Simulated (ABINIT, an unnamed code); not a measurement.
## B2O3 (Cmc2_1): G0W0 with ABINIT, start to end

Wanted: ground state, empty states, screening and self-energy for B2O3 (Cmc2_1).

Calculated with ABINIT 10.8.3; LDA and many-body steps on it, plane waves.

**1. The starting structure**

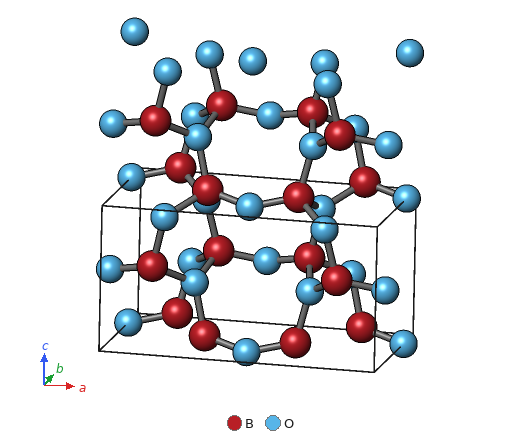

Start, viewed slightly off an axis; boron red, oxygen blue. 1×1×2 cells are drawn. This picture shows the conventional cell, with its axes. Bonds to atoms that aren't drawn are left out. Some periodic images of atoms are drawn too.

Coordinates:

```cif
data_structure
_symmetry_space_group_name_H-M 'P 1'
_symmetry_Int_Tables_number 1
_cell_length_a 4.5398
_cell_length_b 4.5398
_cell_length_c 4.1334
_cell_angle_alpha 90.000
_cell_angle_beta 90.000
_cell_angle_gamma 61.149
_cell_volume 74.62
loop_
_atom_site_label
_atom_site_type_symbol
_atom_site_fract_x
_atom_site_fract_y
_atom_site_fract_z
_atom_site_occupancy
B1 B 0.32445 0.00556 0.43221 1
B2 B 0.67555 0.99444 0.93221 1
B3 B 0.00556 0.32445 0.93221 1
B4 B 0.99444 0.67555 0.43221 1
O5 O 0.24512 0.75488 0.49981 1
O6 O 0.75488 0.24512 0.99981 1
O7 O 0.66052 0.92112 0.58159 1
O8 O 0.33948 0.07888 0.08159 1
O9 O 0.92112 0.66052 0.08159 1
O10 O 0.07888 0.33948 0.58159 1
```

The cell and positions are those that the Materials Project relaxed with its own functionals (PBE, PBE+U or r2SCAN), kept fixed.

**2. Ground state**

This step: ABINIT 10.8.3; DFT, LDA, plane waves, norm-conserving pseudopotentials.

The ground-state density comes first.

File run.abi:

```
acell 3*1.0 Angstrom
rprim 
  3.908652957500 -2.309224812200 0.000000000000
  3.908652957500 2.309224812200 0.000000000000
  0.000000000000 0.000000000000 4.133428500000
ntypat 2
znucl 5 8
natom 10
typat 1 1 1 1 2 2 2 2 2 2
xred 
  0.324448730000 0.005559930000 0.432205470000
  0.675551270000 0.994440070000 0.932205470000
  0.005559930000 0.324448730000 0.932205470000
  0.994440070000 0.675551270000 0.432205470000
  0.245118930000 0.754881070000 0.499814370000
  0.754881070000 0.245118930000 0.999814370000
  0.660523020000 0.921122190000 0.581586350000
  0.339476980000 0.078877810000 0.081586350000
  0.921122190000 0.660523020000 0.081586350000
  0.078877810000 0.339476980000 0.581586350000
pp_dirpath "pseudos"
pseudos "B.upf, O.upf"
ecut 36
ngkpt 6 6 6
nshiftk 1
shiftk 0 0 0
kptopt 1
chksymbreak 0
nband 33
occopt 1
tolvrs 1e-10
nstep 60
prtwf 0
optforces 0
optstress 0
indata_prefix "in"
outdata_prefix "out"
tmpdata_prefix "tmp"
```

Run with:

```bash
$ OMP_NUM_THREADS=1 mpirun -n 4 abinit run.abi > log
```

Numbers of over 12 decimals in the logs are rounded to 6 here.

What it wrote:

```text
.Version 10.8.3 of ABINIT. v10.8.2 released Aug 2026.

 Symmetries : space group Cm c 2_1 (# 36); Bravais oC (1-face-center ortho.)
================================================================================
 Values of the parameters that define the memory need of the present run
     intxc =       0    ionmov =       0      iscf =       7    lmnmax =       5
     lnmax =       5     mgfft =      48  mpssoang =       3    mqgrid =    3001
     natom =      10  nloc_mem =       1    nspden =       1   nspinor =       1
    nsppol =       1      nsym =       4    n1xccc =    2501    ntypat =       2
    occopt =       1   xclevel =       1
-    mband =          33        mffmem =           1         mkmem =          13
       mpw =        5220          nfft =      103680          nkpt =          52
================================================================================
  Rough estimation (10% accuracy) of disk space for files :
================================================================================

--------------------------------------------------------------------------------
------------- Echo of variables that govern the present computation ------------
--------------------------------------------------------------------------------
 -outvars: echo values of preprocessed input variables --------
            acell      1.8897261259E+00  1.8897261259E+00  1.8897261259E+00 Bohr

      chksymbreak           0
             ecut      3.60000000E+01 Hartree
-          fftalg         312

              ixc       -1012
              kpt      0.00000000E+00  0.00000000E+00  0.00000000E+00
                       1.66666667E-01  0.00000000E+00  0.00000000E+00
                       3.33333333E-01  0.00000000E+00  0.00000000E+00
                       5.00000000E-01  0.00000000E+00  0.00000000E+00
                       1.66666667E-01  1.66666667E-01  0.00000000E+00
                       3.33333333E-01  1.66666667E-01  0.00000000E+00
                       5.00000000E-01  1.66666667E-01  0.00000000E+00
                      -3.33333333E-01  1.66666667E-01  0.00000000E+00
                      -1.66666667E-01  1.66666667E-01  0.00000000E+00
   [... 39 further rows ...]
                       3.33333333E-01  3.33333333E-01  5.00000000E-01
                       5.00000000E-01  3.33333333E-01  5.00000000E-01
                       outvar_i_n : Printing only first  50 k-points.
         kptrlatt        6    0    0      0    6    0      0    0    6
          kptrlen      4.68662870E+01
P           mkmem          13
            natom          10
            nband          33
            ngfft          48      48      45
             nkpt          52
            nstep          60
             nsym           4
           ntypat           2
              occ      2.000000  2.000000  2.000000  2.000000  2.000000  2.000000
                       2.000000  2.000000  2.000000  2.000000  2.000000  2.000000
                       2.000000  2.000000  2.000000  2.000000  2.000000  2.000000
                       2.000000  2.000000  2.000000  2.000000  2.000000  2.000000
                       0.000000  0.000000  0.000000  0.000000  0.000000  0.000000
[...]
optforces           0
        optstress           0
            prtwf           0
            rprim      3.9086529575E+00 -2.3092248122E+00  0.0000000000E+00
[...]
spgroup          36

           tolvrs      1.00000000E-10

             xred      3.2444873000E-01  5.5599300000E-03  4.3220547000E-01
[...]
znucl        5.00000    8.00000

================================================================================

 chkinp: Checking input parameters for consistency.

================================================================================
== DATASET  1 ==================================================================
-   mpi_nproc: 4, omp_nthreads: 1 (-1 if OMP is not activated)

--- !DatasetInfo
iteration_state: {dtset: 1, }
dimensions: {natom: 10, nkpt: 52, mband: 33, nsppol: 1, nspinor: 1, nspden: 1, mpw: 5220, }
cutoff_energies: {ecut:  36.0, pawecutdg:  -1.0, }
electrons: {nelect:   4.80000000E+01, charge:   0.00000000E+00, occopt:   1.00000000E+00, tsmear:   1.00000000E-02, }

 Real(R)+Recip(G) space primitive vectors, cartesian coordinates (Bohr,Bohr^-1):
 R(1)=  7.3862836 -4.3638025  0.0000000  G(1)=  0.0676930 -0.1145790  0.0000000
 R(2)=  7.3862836  4.3638025  0.0000000  G(2)=  0.0676930  0.1145790  0.0000000
 R(3)=  0.0000000  0.0000000  7.8110478  G(3)=  0.0000000  0.0000000  0.1280238
 Unit cell volume ucvol=  5.0353580E+02 bohr^3
 Angles (23,13,12)=  9.00000000E+01  9.00000000E+01  6.11490279E+01 degrees

 getcut: wavevector=  0.0000  0.0000  0.0000  ngfft=  48  48  45
         ecut(hartree)=     36.000   => boxcut(ratio)=   2.07192

--- Pseudopotential description ------------------------------------------------
- B Generated using ONCVPSP code by D. R. Hamann
-  5.00000   3.00000  180309                  znucl, zion, pspdat
12 -1012 1 -1 1498                            pspcod,pspxc,lmax,lloc,mmax
     nproj     2     2     0
  pspatm : epsatm=    3.19369156
         --- l  ekb(1:nproj) -->
[...]
pspatm: atomic psp has been read  and splines computed

- O Generated using ONCVPSP code by D. R. Hamann
-  8.00000   6.00000  201201                  znucl, zion, pspdat
12 -1012 2 -1 926                             pspcod,pspxc,lmax,lloc,mmax
     nproj     2     2     1
  pspatm : epsatm=    6.27558587
         --- l  ekb(1:nproj) -->
[...]
2   -1.033686
 pspatm: atomic psp has been read  and splines computed

   2.42055751E+03                                ecore*ucvol(ha*bohr**3)
--------------------------------------------------------------------------------

_setup2: Arith. and geom. avg. npw (full set) are    5194.921    5194.910

================================================================================

--- !BeginCycle
iteration_state: {dtset: 1, }
solver: {iscf: 7, nstep: 60, nline: 4, wfoptalg: 0, }
tolerances: {tolvrs: 1.00E-10, }

     iter   Etot(hartree)      deltaE(h)  residm     vres2
 ETOT  1  -110.96869546548    -1.110E+02 9.665E-02 6.837E+02
 ETOT  2  -111.08067289934    -1.120E-01 1.999E-02 5.198E+02
 ETOT  3  -111.31258416759    -2.319E-01 9.511E-03 7.012E+00
 ETOT  4  -111.31447830163    -1.894E-03 5.284E-03 9.852E-01
 ETOT  5  -111.31477742217    -2.991E-04 1.344E-03 7.458E-02
 ETOT  6  -111.31479200591    -1.458E-05 1.305E-03 4.170E-04
 ETOT  7  -111.31479204614    -4.023E-08 8.517E-04 8.073E-05
 ETOT  8  -111.31479205550    -9.358E-09 7.458E-04 8.252E-06
 ETOT  9  -111.31479205677    -1.271E-09 4.494E-04 7.712E-08
 ETOT 10  -111.31479205678    -1.087E-11 3.808E-04 2.284E-09
 ETOT 11  -111.31479205678    -4.263E-14 3.057E-04 7.737E-11

 At SCF step   11       vres2   =  7.74E-11 < tolvrs=  1.00E-10 =>converged.

--- !ResultsGS
iteration_state: {dtset: 1, }
comment   : Summary of ground state results
lattice_vectors:
- [  7.3862836,  -4.3638025,   0.0000000, ]
- [  7.3862836,   4.3638025,   0.0000000, ]
- [  0.0000000,   0.0000000,   7.8110478, ]
lattice_lengths: [   8.57904,    8.57904,    7.81105, ]
lattice_angles: [ 90.000,  90.000,  61.149, ] # degrees, (23, 13, 12)
lattice_volume:   5.0353580E+02
convergence: {deltae: -4.263E-14, res2:  7.737E-11, residm:  3.057E-04, diffor:  0.000E+00, }
etotal    :  -1.11314792E+02
entropy   :   0.00000000E+00
fermie    :   1.05660548E-01
cartesian_stress_tensor: null
pressure_GPa: null
xred      :
- [  3.2445E-01,   5.5599E-03,   4.3221E-01,  B]
- [  6.7555E-01,   9.9444E-01,   9.3221E-01,  B]
- [  5.5599E-03,   3.2445E-01,   9.3221E-01,  B]
- [  9.9444E-01,   6.7555E-01,   4.3221E-01,  B]
- [  2.4512E-01,   7.5488E-01,   4.9981E-01,  O]
- [  7.5488E-01,   2.4512E-01,   9.9981E-01,  O]
- [  6.6052E-01,   9.2112E-01,   5.8159E-01,  O]
- [  3.3948E-01,   7.8878E-02,   8.1586E-02,  O]
- [  9.2112E-01,   6.6052E-01,   8.1586E-02,  O]
- [  7.8878E-02,   3.3948E-01,   5.8159E-01,  O]
cartesian_forces: null
force_length_stats: {min: null, max: null, mean: null, }

 Integrated electronic density in atomic spheres:
 ------------------------------------------------
 Atom  Sphere_radius  Integrated_density
[...]
================================================================================

 ----iterations are completed or convergence reached----

 Mean square residual over all n,k,spin=   17.622E-07; max=  30.572E-05
 reduced coordinates (array xred) for   10 atoms
[...]
0.754881070000      0.245118930000      0.999814370000
       0.660523020000      0.921122190000      0.581586350000
       0.339476980000      0.078877810000      0.081586350000
       0.921122190000      0.660523020000      0.081586350000
       0.078877810000      0.339476980000      0.581586350000
 rms dE/dt=  0.0000E+00; max dE/dt=  0.0000E+00; dE/dt below (all hartree)
    1       0.000000000000      0.000000000000      0.000000000000
    2       0.000000000000      0.000000000000      0.000000000000
    3       0.000000000000      0.000000000000      0.000000000000
    4       0.000000000000      0.000000000000      0.000000000000
    5       0.000000000000      0.000000000000      0.000000000000
    6       0.000000000000      0.000000000000      0.000000000000
    7       0.000000000000      0.000000000000      0.000000000000
    8       0.000000000000      0.000000000000      0.000000000000
    9       0.000000000000      0.000000000000      0.000000000000
   10       0.000000000000      0.000000000000      0.000000000000

 cartesian coordinates (angstrom) at end:
[...]
6      3.908653    -1.177155     4.132661
    7      6.182102     0.601782     2.403946
    8      1.635204    -0.601782     0.337231
    9      6.182102    -0.601782     0.337231
   10      1.635204     0.601782     2.403946
 length scales=  1.889726125908  1.889726125908  1.889726125908 bohr
              =  1.000000000000  1.000000000000  1.000000000000 angstroms
 prteigrs : about to open file out_EIG
 Fermi (or HOMO) energy (hartree) =   0.10566   Average Vxc (hartree)=  -0.43146
 Eigenvalues (hartree) for nkpt=  52  k points:
 kpt#   1, nband= 33, wtk=  0.00463, kpt=  0.0000  0.0000  0.0000 (reduced coord)
  -0.69597   -0.58491   -0.58039   -0.57191   -0.53952   -0.53546   -0.26114   -0.24631
  -0.23927   -0.18659   -0.16681   -0.14537   -0.10812   -0.10397   -0.07291   -0.04546
   0.03750    0.03837    0.04877    0.05233    0.05254    0.08144    0.09392    0.09495
   0.41562    0.43497    0.45461    0.48510    0.49308    0.53790    0.55290    0.56659
   0.58490
 prteigrs : prtvol=0 or 1, do not print more k-points.

--- !EnergyTerms
iteration_state     : {dtset: 1, }
comment             : Components of total free energy in Hartree
kinetic             :  7.62327728460441E+01
hartree             :  3.01282435242574E+01
xc                  : -2.99979851016497E+01
Ewald energy        : -8.09640400273485E+01
psp_core            :  4.80712096805228E+00
local_psp           : -9.46279446035476E+01
non_local_psp       : -1.68929596625887E+01
total_energy        : -1.11314792056781E+02
total_energy_eV     : -3.02902980154812E+03
band_energy         : -9.22899104379074E+00

== END DATASET(S) ==============================================================
================================================================================

 -outvars: echo values of variables after computation  --------
           etotal     -1.1131479206E+02
            nband          33
             nkpt          52
          spgroup          36
 [... the other variables as echoed above ...]

 Calculation completed.
```

It took 85 s on 4 MPI ranks of Intel Xeon 6975P-C (Granite Rapids), shared host; peak memory 0.5 GiB.

Numbers from this step:

* total energy: -3029.0298 eV
* gap: 8.434 eV
* k of the valence top: -0.1667, 0.1667, 0.3333
* k of the conduction bottom: 0, 0, 0
* least direct gap: 8.726 eV

The gap is indirect, with the least direct gap 0.29 eV higher.

(Continued in part 2 of 3.)

[Paths, hosts, dates, memory and timing lines, banners, echoed tables and standing remarks are left out of the program output.]

[Logs are printed without paths, hosts, clocks, repeated set-up lines and the standing remarks that a program may print on its own settings, such as how far it seeks lower states.]

[Runs of the session that timed out or met a known fault of the program may be left out.]

[Hosts, paths, dates, database ids (printed as entryN), source tags and the programs' standing remarks are cut or masked in the printed files.]

[G0W0 gaps are taken among the corrected bands and points alone; a level outside them can change the order at an edge.]

[Where the unnamed code stands beside ABINIT at settings called matched, ABINIT's density can come from a denser mesh and the files from another edition; pairs whose starting gaps differed by over 0.03 eV were left out, so agreement reads better than it is.]
